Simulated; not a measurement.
# The substitutional impurity W_Si in SiO2 (P3_121) at charge 0

One charge state (0) of a substitutional impurity in SiO2 (P3_121), run in a cell of 72 host atoms with 1 Si taken out and 1 W put in.

Program: an electronic-structure code. Level of theory: plane-wave PAW DFT, r2SCAN; relaxation and single points of a defect supercell. Results are calculated unless marked as measured.

### 1. Set-up

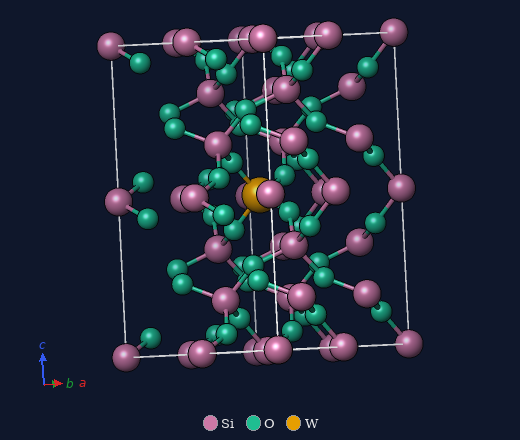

The cell as given, slightly off an axis (silicon pink, oxygen teal, tungsten orange). Bonds to atoms that aren't drawn are left out. Some periodic images of atoms are drawn too.

The cell holds 72 atoms: 23 Si, 48 O and 1 W. Cell: a = 9.842 Å, b = 9.842 Å, c = 10.833 Å, α = 90.0°, β = 90.0°, γ = 120.0°. It derives from SiO2 (space group P3_121). Nearest the centre at fractional (0.266, 0.266, 0.500): W10 at 0.00 Å, O9 at 1.61 Å, O14 at 1.61 Å, O16 at 1.62 Å, O4 at 1.62 Å, Si30 at 3.06 Å, Si38 at 3.06 Å, Si12 at 3.06 Å.

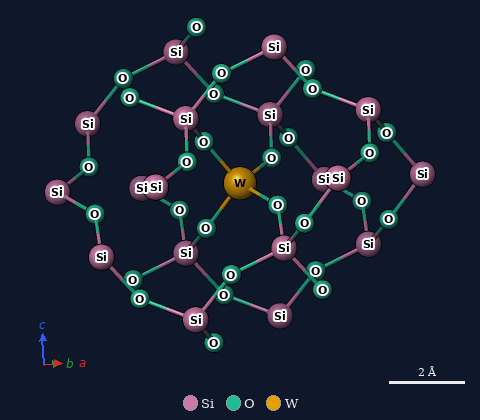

The atoms within 5 Å of the centre.

Screening for the image-charge correction: ε∞ = (2.49, 2.49, 2.52), ε0 = (4.64, 4.64, 4.86), computed on the host (DFPT, PBEsol, on the r2SCAN cell), and a cell off the functional's own equilibrium shifts the ionic part.

The cell's shortest repeat is 9.8 Å.

The total moment is held at 2 μB.

### 2. Relaxation, r2SCAN

Each atom starts 0.05 Å or so off its site in a random direction: a symmetric start keeps its symmetry, and would miss off-centre moves and Jahn–Teller distortions. Forces are taken at one point at (¼, ¼, ¼). The moment is locked at 2 μB to get this spin state; other moments, where tried, are runs of their own.

q0_M2.relax/input.yaml

```yaml
crystal:
  lattice:
    - [9.84220413, 0.0, 0.0]
    - [-4.92110207, 8.52359881, 0.0]
    - [0.0, 0.0, 10.83306953]
  atoms:
    - { symbol: Si, position: [0.26551436, 0.26551436, 0.0] }
    - { symbol: Si, position: [0.0, 0.23448564, 0.33333333] }
    - { symbol: Si, position: [0.23448564, 0.0, 0.16666667] }
    - { symbol: O, position: [0.13451903, 0.2066065, 0.39229212] }
    - { symbol: O, position: [0.2933935, 0.42791253, 0.05895878] }
    - { symbol: O, position: [0.07208747, 0.36548097, 0.22562545] }
    - { symbol: O, position: [0.2066065, 0.13451903, 0.10770788] }
    - { symbol: O, position: [0.36548097, 0.07208747, 0.27437455] }
    - { symbol: O, position: [0.42791253, 0.2933935, 0.44104122] }
    - { symbol: W, position: [0.26551436, 0.26551436, 0.5], spin: 2.0 }
    - { symbol: Si, position: [0.0, 0.23448564, 0.83333333] }
    - { symbol: Si, position: [0.23448564, 0.0, 0.66666667] }
    - { symbol: O, position: [0.13451903, 0.2066065, 0.89229212] }
    - { symbol: O, position: [0.2933935, 0.42791253, 0.55895878] }
    - { symbol: O, position: [0.07208747, 0.36548097, 0.72562545] }
    - { symbol: O, position: [0.2066065, 0.13451903, 0.60770788] }
    - { symbol: O, position: [0.36548097, 0.07208747, 0.77437455] }
    - { symbol: O, position: [0.42791253, 0.2933935, 0.94104122] }
    - { symbol: Si, position: [0.26551436, 0.76551436, 0.0] }
    - { symbol: Si, position: [0.0, 0.73448564, 0.33333333] }
    - { symbol: Si, position: [0.23448564, 0.5, 0.16666667] }
    - { symbol: O, position: [0.13451903, 0.7066065, 0.39229212] }
    - { symbol: O, position: [0.2933935, 0.92791253, 0.05895878] }
    - { symbol: O, position: [0.07208747, 0.86548097, 0.22562545] }
    - { symbol: O, position: [0.2066065, 0.63451903, 0.10770788] }
    - { symbol: O, position: [0.36548097, 0.57208747, 0.27437455] }
    - { symbol: O, position: [0.42791253, 0.7933935, 0.44104122] }
    - { symbol: Si, position: [0.26551436, 0.76551436, 0.5] }
    - { symbol: Si, position: [0.0, 0.73448564, 0.83333333] }
    - { symbol: Si, position: [0.23448564, 0.5, 0.66666667] }
    - { symbol: O, position: [0.13451903, 0.7066065, 0.89229212] }
    - { symbol: O, position: [0.2933935, 0.92791253, 0.55895878] }
    - { symbol: O, position: [0.07208747, 0.86548097, 0.72562545] }
    - { symbol: O, position: [0.2066065, 0.63451903, 0.60770788] }
    - { symbol: O, position: [0.36548097, 0.57208747, 0.77437455] }
    - { symbol: O, position: [0.42791253, 0.7933935, 0.94104122] }
    - { symbol: Si, position: [0.76551436, 0.26551436, 0.0] }
    - { symbol: Si, position: [0.5, 0.23448564, 0.33333333] }
    - { symbol: Si, position: [0.73448564, 0.0, 0.16666667] }
    - { symbol: O, position: [0.63451903, 0.2066065, 0.39229212] }
    - { symbol: O, position: [0.7933935, 0.42791253, 0.05895878] }
    - { symbol: O, position: [0.57208747, 0.36548097, 0.22562545] }
    - { symbol: O, position: [0.7066065, 0.13451903, 0.10770788] }
    - { symbol: O, position: [0.86548097, 0.07208747, 0.27437455] }
    - { symbol: O, position: [0.92791253, 0.2933935, 0.44104122] }
    - { symbol: Si, position: [0.76551436, 0.26551436, 0.5] }
    - { symbol: Si, position: [0.5, 0.23448564, 0.83333333] }
    - { symbol: Si, position: [0.73448564, 0.0, 0.66666667] }
    - { symbol: O, position: [0.63451903, 0.2066065, 0.89229212] }
    - { symbol: O, position: [0.7933935, 0.42791253, 0.55895878] }
    - { symbol: O, position: [0.57208747, 0.36548097, 0.72562545] }
    - { symbol: O, position: [0.7066065, 0.13451903, 0.60770788] }
    - { symbol: O, position: [0.86548097, 0.07208747, 0.77437455] }
    - { symbol: O, position: [0.92791253, 0.2933935, 0.94104122] }
    - { symbol: Si, position: [0.76551436, 0.76551436, 0.0] }
    - { symbol: Si, position: [0.5, 0.73448564, 0.33333333] }
    - { symbol: Si, position: [0.73448564, 0.5, 0.16666667] }
    - { symbol: O, position: [0.63451903, 0.7066065, 0.39229212] }
    - { symbol: O, position: [0.7933935, 0.92791253, 0.05895878] }
    - { symbol: O, position: [0.57208747, 0.86548097, 0.22562545] }
    - { symbol: O, position: [0.7066065, 0.63451903, 0.10770788] }
    - { symbol: O, position: [0.86548097, 0.57208747, 0.27437455] }
    - { symbol: O, position: [0.92791253, 0.7933935, 0.44104122] }
    - { symbol: Si, position: [0.76551436, 0.76551436, 0.5] }
    - { symbol: Si, position: [0.5, 0.73448564, 0.83333333] }
    - { symbol: Si, position: [0.73448564, 0.5, 0.66666667] }
    - { symbol: O, position: [0.63451903, 0.7066065, 0.89229212] }
    - { symbol: O, position: [0.7933935, 0.92791253, 0.55895878] }
    - { symbol: O, position: [0.57208747, 0.86548097, 0.72562545] }
    - { symbol: O, position: [0.7066065, 0.63451903, 0.60770788] }
    - { symbol: O, position: [0.86548097, 0.57208747, 0.77437455] }
    - { symbol: O, position: [0.92791253, 0.7933935, 0.94104122] }
  host:
    repeats: [2, 2, 2]
    atoms:
      - { symbol: Si, position: [0.53102872, 0.53102872, 0.0] }
      - { symbol: Si, position: [0.0, 0.46897128, 0.66666667] }
      # ... 7 more atoms of the perfect host
basis:
  ecutwfc: 500
  xc_grid: 2
hamiltonian:
  xc: r2scan
  pseudopotentials: { kind: paw, paw: { folder: soft_1 } }
kpoints:
  mp_grid: { grid: [1, 1, 1], shift: [0.25, 0.25, 0.25] }
magnetization:
  spin_polarized: true
  initial_magnetization: 2
  spin_locking: { lock_magnetization: hard }
scf:
  occupations: { method: fixed }
  max_iter: 80
output:
  forces: true
  charged_corrections:
    epsilon: [2.49, 2.49, 2.52]
    static_epsilon: [4.64, 4.64, 4.86]
    defect_position: [0.265514, 0.265514, 0.5]
relax:
  f_tol: 0.02
  max_steps: 80
  random_displacement: { amplitude: 0.05, seed: 1857 }
checkpoint:
  write: "../q0_M2.relax.run"
  compress: false
  write_wavefunctions: true
  write_every: 100000
```

Run with:

```
$ dft run input.yaml --threads 4 --pin off --max-ram 15073MiB --backend cpu --events-out ev --progress --plain --runs-dir out
```

Numbers of over 12 decimals in the logs are rounded to 6 here.

What it wrote:

```text
[... repeated set-up lines and file paths are left out, and long positions are rounded to six places ...]
Warning: This run holds its total moment fixed (magnetization.spin_locking.lock_magnetization: hard) and mixes its density by anderson or broyden (scf.mixing.algorithm, typed or taken by auto). [...]
Engine: dft, aarch64-unknown-linux-gnu
Pseudopotentials: kind: paw
Pseudopotential: Si, paw, valence charge 4, recommended cutoff 500 eV (meta_gga), soft_1/Si.paw
Pseudopotential: O, paw, valence charge 6, recommended cutoff 500 eV (meta_gga), soft_1/O.paw
Pseudopotential: W, paw, valence charge 14, recommended cutoff 500 eV (meta_gga), soft_1/W.paw
Functional definition: r2SCAN
  parameter k0 = 0.174
  parameter k1 = 0.065
  parameter a1 = 4.9479
  exchange = r2scan_x(k0 = k0, k1 = k1, a1 = a1)
  correlation = r2scan_c
Crystal: 72 atoms, lattice volume = 908.797 Å³
Basis set: ecut = 500 eV, 23025 PW (Γ), exchange–correlation on 144×144×160 points (8 copies of the dense FFT grid, shifted against one another)
Bands: 270, of which v1, the nominal top of the filled ones, is band 197 counted from 1 (196 counted from 0)
Symmetry: 1 space group operations
k-points: 1
Non-local potential: Si, projectors of the file, l = 0: 2, l = 1: 2, l = 2: 1
Non-local potential: O, projectors of the file, l = 0: 2, l = 1: 2, l = 2: 1
Non-local potential: W, projectors of the file, l = 0: 3, l = 1: 2, l = 2: 2, l = 3: 1
PAW form: soft (Blöchl's): semilocal exchange-correlation on the pseudo side does not see the compensation charge
PAW frozen core: Si, regenerated for the run's functional (the file was generated under x = pbe(κ = 0.804, μ = 0.219515), c = pbe(β = 0.066725))
PAW frozen core: O, regenerated for the run's functional (the file was generated under x = pbe(κ = 0.804, μ = 0.219515), c = pbe(β = 0.066725))
PAW frozen core: W, regenerated for the run's functional (the file was generated under x = pbe(κ = 0.804, μ = 0.219515), c = pbe(β = 0.066725))
PAW one-centre angular grid: Si, 302 points (default); XC on 160 Gauss nodes
PAW one-centre angular grid: O, 302 points (default); XC on 160 Gauss nodes
PAW one-centre angular grid: W, 590 points (default); XC on 160 Gauss nodes
Initial density: superposition of atomic densities (chi_scale 0.1, normalization cell, long waves kept (reshape's long-wave potential 0.13 eV rms))
Starting moments: Σ|m| = 2 μB on 1 of 72 sites
Initial wavefunctions: pseudopotential atomic-orbital guess
Functional: x = r2scan, c = r2scan; τ floored in thin density (d = 2e-4 eV/Å³)
SCF iter   1: F=—  HF=-52495.762055 eV  |F-HF|=—  |Δ(HF+E_count)|=         —  Δρ=6.67e-2 (↑6.67e-2 ↓6.64e-2)  dr2=1.46e2  dr2_τ=4.40e0  dr2_m=6.33e-1  M=2.000 μB ∫|m|=2.033 μB  β_m=1.20  ethr=3.10e-3  ⟨swp⟩=5.0  Hψ=1775  notcnv=0  defer=135
preconditioner: auto → Resta (q_TF=auto, 2.374 Å⁻¹)  ε∞=2.9  [insulator: Δε(μ)=1.730 eV  Ē_g=15.081 eV  n_scr=212 (ndim 8)  ℏωp=21.0 eV  f_vac=0.004  ε∞_Penn≈2.9]
spin=Collinear: Resta preconditioning applied to the charge; magnetization (m = ρ↑ − ρ↓) channel mixes plain (no charge-response kernel on spin).
SCF iter   2: F=—  HF=-52467.873314 eV  |F-HF|=—  |Δ(HF+E_count)|=    2.79e1  Δρ=3.31e-2 (↑3.31e-2 ↓3.30e-2)  dr2=3.88e1  dr2_τ=4.31e-1  dr2_m=4.74e-3  M=2.000 μB ∫|m|=2.058 μB  β_m=1.20  ethr=3.10e-3  ⟨swp⟩=3.0  Hψ=976  notcnv=0  defer=138  κ⁻¹=1.0e0(r=1)
SCF iter   3: F=—  HF=-52464.748351 eV  |F-HF|=—  |Δ(HF+E_count)|=    3.12e0  Δρ=1.64e-2 (↑1.63e-2 ↓1.64e-2)  dr2=5.29e0  dr2_τ=8.76e-2  dr2_m=6.64e-3  M=2.000 μB ∫|m|=2.065 μB  β_m=1.20  ethr=3.10e-3  ⟨swp⟩=3.0  Hψ=1105  notcnv=0  defer=135  κ⁻¹=5.6e-2(r=2)
SCF iter   4: F=—  HF=-52465.335987 eV  |F-HF|=—  |Δ(HF+E_count)|=   5.88e-1  Δρ=1.06e-2 (↑1.06e-2 ↓1.05e-2)  dr2=1.67e0  dr2_τ=4.18e-2  dr2_m=1.09e-3  M=2.000 μB ∫|m|=2.067 μB  β_m=1.20  ethr=1.34e-3  ⟨swp⟩=3.0  Hψ=869  notcnv=0  defer=141  κ⁻¹=7.4e-3(r=3)
SCF iter   5: F=—  HF=-52465.601264 eV  |F-HF|=—  |Δ(HF+E_count)|=   2.65e-1  Δρ=1.63e-3 (↑1.63e-3 ↓1.57e-3)  dr2=1.10e-1  dr2_τ=1.62e-3  dr2_m=1.13e-3  M=2.000 μB ∫|m|=2.071 μB  β_m=1.20  ethr=4.23e-4  ⟨swp⟩=3.5  Hψ=881  notcnv=0  defer=142  κ⁻¹=4.6e-4(r=4)
SCF iter   6: F=—  HF=-52465.621531 eV  |F-HF|=—  |Δ(HF+E_count)|=   2.03e-2  Δρ=9.77e-4 (↑9.53e-4 ↓9.77e-4)  dr2=2.09e-2  dr2_τ=6.10e-4  dr2_m=5.01e-4  M=2.000 μB ∫|m|=2.065 μB  β_m=1.20  ethr=2.80e-5  ⟨swp⟩=3.5  Hψ=875  notcnv=0  defer=142  κ⁻¹=2.2e-4(r=5)
SCF iter   7: F=—  HF=-52465.628981 eV  |F-HF|=—  |Δ(HF+E_count)|=   7.45e-3  Δρ=5.66e-4 (↑5.66e-4 ↓5.51e-4)  dr2=7.42e-3  dr2_τ=1.77e-4  dr2_m=4.24e-5  M=2.000 μB ∫|m|=2.065 μB  β_m=1.20  ethr=5.30e-6  ⟨swp⟩=2.0  Hψ=799  notcnv=0  defer=142  κ⁻¹=1.8e-5(r=6)
SCF iter   8: F=—  HF=-52465.634256 eV  |F-HF|=—  |Δ(HF+E_count)|=   5.27e-3  Δρ=2.75e-4 (↑2.63e-4 ↓2.75e-4)  dr2=1.48e-3  dr2_τ=5.03e-5  dr2_m=6.76e-5  M=2.000 μB ∫|m|=2.064 μB  β_m=1.20  ethr=1.88e-6  ⟨swp⟩=2.0  Hψ=869  notcnv=0  defer=142  κ⁻¹=6.0e-6(r=7)
SCF iter   9: F=—  HF=-52465.635442 eV  |F-HF|=—  |Δ(HF+E_count)|=   1.19e-3  Δρ=9.97e-5 (↑9.97e-5 ↓8.64e-5)  dr2=2.17e-4  dr2_τ=5.41e-6  dr2_m=8.52e-6  M=2.000 μB ∫|m|=2.064 μB  β_m=1.20  ethr=3.76e-7  ⟨swp⟩=2.0  Hψ=800  notcnv=0  defer=142  κ⁻¹=2.1e-6(r=8)
[...]
relax step   6: F+E_penalty+E_count = -52475.63699282 eV  Δ(F+E_penalty+E_count) = -2.889e-2 eV  max|allowed force component| = 1.687e-1 eV/Å  Δτ_max = 0.0658 Å  (11 SCF iters, accepted)
relax step   7: F+E_penalty+E_count = -52475.64479403 eV  Δ(F+E_penalty+E_count) = -7.801e-3 eV  max|allowed force component| = 9.371e-2 eV/Å  Δτ_max = 0.0620 Å  (8 SCF iters, dr2 threshold 9.00e-6 eV, accepted)
relax step   8: F+E_penalty+E_count = -52475.64721649 eV  Δ(F+E_penalty+E_count) = -2.422e-3 eV  max|allowed force component| = 6.872e-2 eV/Å  Δτ_max = 0.0210 Å  (7 SCF iters, dr2 threshold 2.71e-6 eV, accepted)
relax step   9: F+E_penalty+E_count = -52475.64859069 eV  Δ(F+E_penalty+E_count) = -1.374e-3 eV  max|allowed force component| = 1.163e-2 eV/Å  Δτ_max = 0.0210 Å  (7 SCF iters, dr2 threshold 1.46e-6 eV, accepted)
[...]
relax step  10: F+E_penalty+E_count = -52475.64859097 eV  Δ(F+E_penalty+E_count) = -2.805e-7 eV  max|allowed force component| = 1.155e-2 eV/Å  Δτ_max = 0.0000 Å  (4 SCF iters, accepted)
NSCF: frozen V_eff on 1 k-points
the band table was solved once a step of the walk had ended and its energy, with any forces and stress, was formed, with the checks that follow a solve (2883 applications of the Hamiltonian). They found nothing against the state; [...]
iter 1 solved again at ethr=4.87e-12 eV; its pass at ethr=3.10e-3 eV (dr2=1.92e-8 eV) is discarded
SCF iter   1: F=—  HF=-52475.648591 eV  |F-HF|=—  |Δ(HF+E_count)|=         —  Δρ=8.05e-7 (↑7.61e-7 ↓8.05e-7)  dr2=1.92e-8  dr2_τ=2.53e-10  dr2_m=3.90e-10  M=2.000 μB ∫|m|=2.075 μB  β_m=1.20  ethr=4.87e-12  ⟨swp⟩=1.0  Hψ=1502  notcnv=0
SCF iter   2: F=-52475.648591 eV  HF=-52475.648591 eV  |F-HF|=6.83e-9  |Δ(HF+E_count)|=   4.52e-9  Δρ=5.55e-7 (↑5.19e-7 ↓5.55e-7)  dr2=1.06e-8  dr2_τ=8.49e-11  dr2_m=3.01e-11  M=2.000 μB ∫|m|=2.075 μB  ethr=4.87e-12  ⟨swp⟩=2.5  Hψ=1044  notcnv=0
SCF 11 converged in 2 iterations: F = -52475.648591 eV  dr2 = 1.06e-8
NSCF: frozen V_eff on 1 k-points
the band table was solved once a step of the walk had ended and its energy, with any forces and stress, was formed, with the checks that follow a solve (1879 applications of the Hamiltonian). They found nothing against the state; [...]
SCF converged after 2 iterations
Stability not checked: this state was not tested for a lower state beside it, because the mixer in use, unlike msr1, does not test its closes by its own steps (another_mixer; see scf.mixing.algorithm and scf.lower_state_search)
Magnetization: 2.0000 μB (198.0000 up, 196.0000 down)
Absolute magnetization: 2.0795 μB (∫|ρ↑−ρ↓|, with the PAW one-centre terms)
Spin contamination: 0.0050 ħ² per cell (⟨S²⟩ above its minimum at these occupations)
Per-site moments (μB) at R_I (Å): [(1.2721481134851618e-5, 0.666037), (0.00235522, 0.660454), (-9.079926670398377e-6, 0.664120), [... 69 left out ...]
Free energy (F): -52475.648591 eV
Harris-Foulkes:  -52475.648591 eV  (|F-HF|=6.83e-9)
Internal energy: -52475.648591 eV  (E = F + TS)
E sigma→0 (E₀):  -52475.648591 eV
Fermi energy:    6.389332 (↑ 6.389332, ↓ 2.244746) eV
--- Per-component energies (eV) ---
  E_band       = -2163.215258
  E_kinetic    = 9773.494632
  E_local      = -24650.894928  (includes V_loc(G=0)·N_el)
  E_nonlocal   = 2947.694071
  E_hartree    = 9111.582561
  E_xc         = -4916.945485
  E_vxc        = -6420.713062  (∫ρ·V_xc dr)
  E_paw        = -28491.956099  (= ΣΔE_a)
  E_vpaw       = -2435.549050  (= ΣTr[D̂ρ^β])
  E_aug_tail   = 0.013522  (compensation charges beyond the density's cutoff)
  E_vtau       = 399.575680  (kinetic-family band-sum trace: ∫τ·v_τ [+ j·A + Jᵃ·Aᵃ] dr)
  E_ewald      = -16244.757577
  E_core_change = -3.879289  (= ΣΔE_core)
  E_smearing   = -0.000000  (= −TS)
  E_closure    = -0.000000  (closes the sum)
  Σ components = -52475.648591   (vs F -52475.648591, Δ=0.00e0)
--- Forces (eV/Å), atoms counted from 1 ---
  atom   1  Si     0.00303838     0.00414035     0.00064812
  atom   2  Si    -0.01156448     0.00042263    -0.00453119
  [... 1 atom left out ...]
  atom   4  O     -0.00030979     0.00100588     0.00414953
  [... 4 atoms left out ...]
  atom   9  O     -0.01102667    -0.00430867     0.00516229
  atom  10  W      0.00459217     0.00609269    -0.00781955
  [... 1 atom left out ...]
  atom  12  Si     0.00638057    -0.01026122     0.00457366
  [... 1 atom left out ...]
  atom  14  O      0.00018699    -0.00546680    -0.00131030
  [... 1 atom left out ...]
  atom  16  O      0.00197527    -0.00173751    -0.00154259
  [... 13 atoms left out ...]
  atom  30  Si    -0.00047290     0.00692015     0.00373375
  [... 1 atom left out ...]
  atom  32  O     -0.00728057     0.00045477     0.00437466
  [... 5 atoms left out ...]
  atom  38  Si     0.00352370     0.00220585    -0.00247301
  [... 34 atoms left out ...]
  max |Σ_I F_I| component: 7.57e-4 eV/Å
--- Band table (eV) ---
  k-point 0 ↑: bands = ["-71.4410", "-35.3774", "-35.3645", "-35.2195", [... 262 left out ...] "15.0674", "15.1136", "15.1800", "15.2286"]
  k-point 0 ↓: bands = ["-70.6262", "-34.3860", "-34.3253", "-33.7839", [... 262 left out ...] "15.0802", "15.1310", "15.2001", "15.2447"]
--- Relaxed structure (10 steps of the walk, 9 accepted, 0 SCFs on fresh bases) ---
  F+E_penalty+E_count = -52475.64859097 eV   max|allowed force component| = 1.155e-2 eV/Å
  atoms:
    - { symbol: Si, position: [0.269583, 0.269972, 0.000501] }
    - { symbol: Si, position: [-0.010592, 0.229294, 0.324800] }
    [... 1 atom left out ...]
    - { symbol: O, position: [0.120200, 0.186357, 0.369735] }
    [... 4 atoms left out ...]
    - { symbol: O, position: [0.469636, 0.334282, 0.432002] }
    - { symbol: W, position: [0.265247, 0.265528, 0.500583] }
    [... 1 atom left out ...]
    - { symbol: Si, position: [0.228903, -0.010271, 0.676263] }
    [... 1 atom left out ...]
    - { symbol: O, position: [0.333830, 0.469958, 0.568933] }
    [... 1 atom left out ...]
    - { symbol: O, position: [0.185956, 0.120562, 0.631461] }
    [... 13 atoms left out ...]
    - { symbol: Si, position: [0.242024, 0.513814, 0.671055] }
    [... 1 atom left out ...]
    - { symbol: O, position: [0.293898, 0.934816, 0.560105] }
    [... 5 atoms left out ...]
    - { symbol: Si, position: [0.513444, 0.242404, 0.329917] }
    [... 34 atoms left out ...]
```

Run time: 6.9 min. Hardware: 4 threads of Arm Neoverse V1, shared host; peak memory 3.7 GiB; 27 min of CPU time.

Step by step:

```tsv
step	energy less that of the first step (eV)	largest force component (eV/Å)
1	0.0000	14.4308
2	-8.2347	2.9967
3	-9.8773	0.5014
4	-9.9725	0.2819
5	-9.9678	0.2300
6	-10.0014	0.1687
7	-10.0092	0.0937
8	-10.0116	0.0687
9	-10.0130	0.0116
10	-10.0130	0.0116
```

Relaxation step 5 was tried and not accepted.

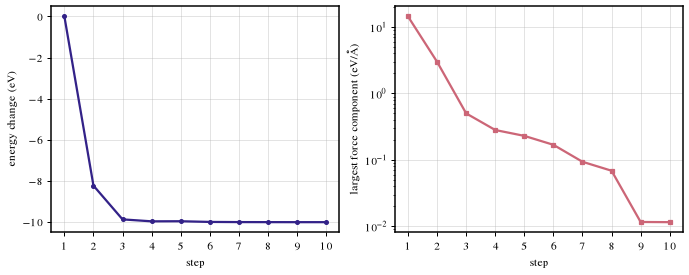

Energy and largest force along the relaxation.

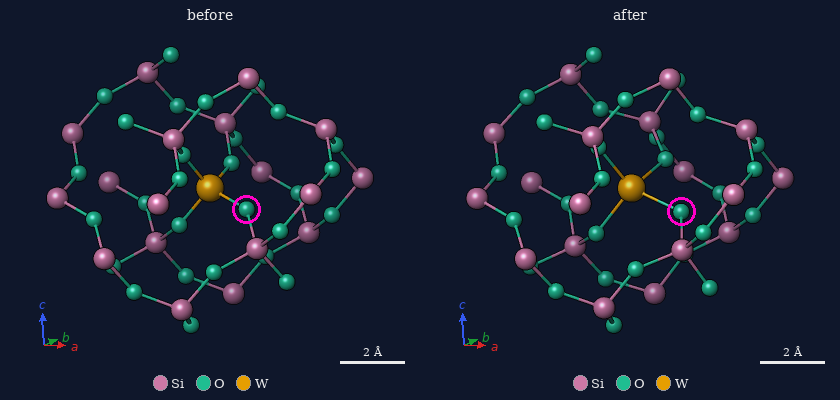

Before and after: the atoms that start within 5 Å of the centre. O9, which moves most, is ringed if it is among them.

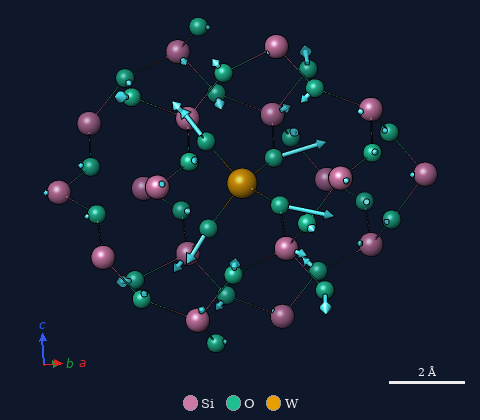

Displacements in the relaxation from the typed sites near the centre, exaggerated, the mean shift taken out; the longest in the cell stands for 0.42 Å.

The atoms that moved most (Å, from the sites as typed, ahead of the random displacement, the mean shift of all atoms taken out):

```tsv
atom	dx	dy	dz	length
O9	0.211	0.344	-0.103	0.416
O14	0.192	0.354	0.103	0.416
O16	-0.133	-0.123	0.252	0.311
O4	-0.040	-0.177	-0.250	0.309
O42	0.155	-0.099	-0.168	0.249
O35	-0.163	0.084	0.168	0.248
O33	0.070	-0.177	0.009	0.191
O44	-0.188	-0.028	-0.009	0.190
```

The largest force component ends at 0.0116 eV/Å, within the tolerance of 0.02 eV/Å. The energy fell by 10.01 eV, counted from the randomly displaced start.

Neighbours of W10 at the end:

```tsv
atom	distance (Å)
O16	1.882
O4	1.882
O14	1.922
O9	1.922
Si30	3.161
Si38	3.161
Si12	3.185
Si2	3.187
```

(Continued in part 2 of 2.)

[Logs are printed without paths, hosts, clocks, repeated set-up lines and the standing remarks that a program may print on its own settings, such as how far it seeks lower states.]

[Hosts, paths, dates, database ids (printed as entryN), source tags and the programs' standing remarks are cut or masked in the printed files.]

[A defect's name tells the site on which it was built; relaxed atoms can leave that site.]

[For some hosts the program warned that the k-mesh of the response run may be too coarse for force constants and the static dielectric constant; such warnings are not shown here.]
